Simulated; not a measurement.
# GaAs: crystal structure

GaAs, cubic, space group F4̄3m (No. 216); a = 5.745 Å. Cell and atoms were relaxed with PBE.

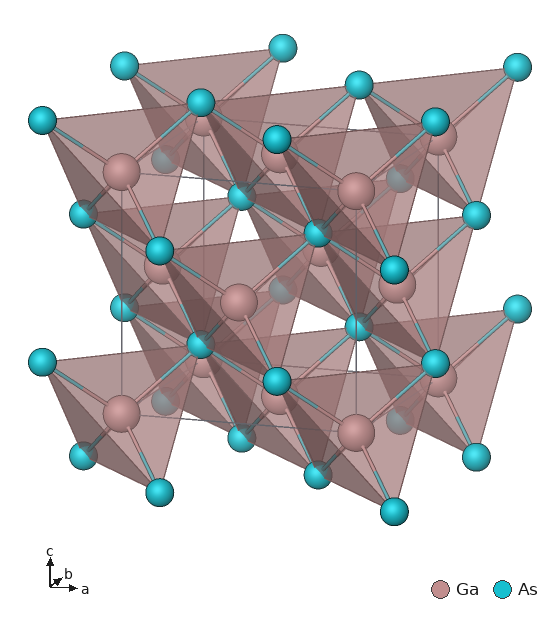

The Ga atoms sit inside the shaded polyhedra. The frame is the conventional cell. Atoms beyond the cell are drawn where they complete the neighbours of those inside.

Around each Ga lie four As, at the corners of a regular tetrahedron, 2.49 Å away. The GaAs₄ tetrahedra share corners with one another. Each As is bound to four Ga. The bonds link all atoms into one three-dimensional net.

The conventional cell holds 4 formula units in 189.6 Å³, which makes a density of 5.07 g/cm³.

Cost of the run (cell relaxation, PBE, GaAs, 2 atoms, k-mesh 9×9×9, cutoff 420 eV): 3.9 s of wall time on 4 threads of Arm Neoverse V1, shared host.
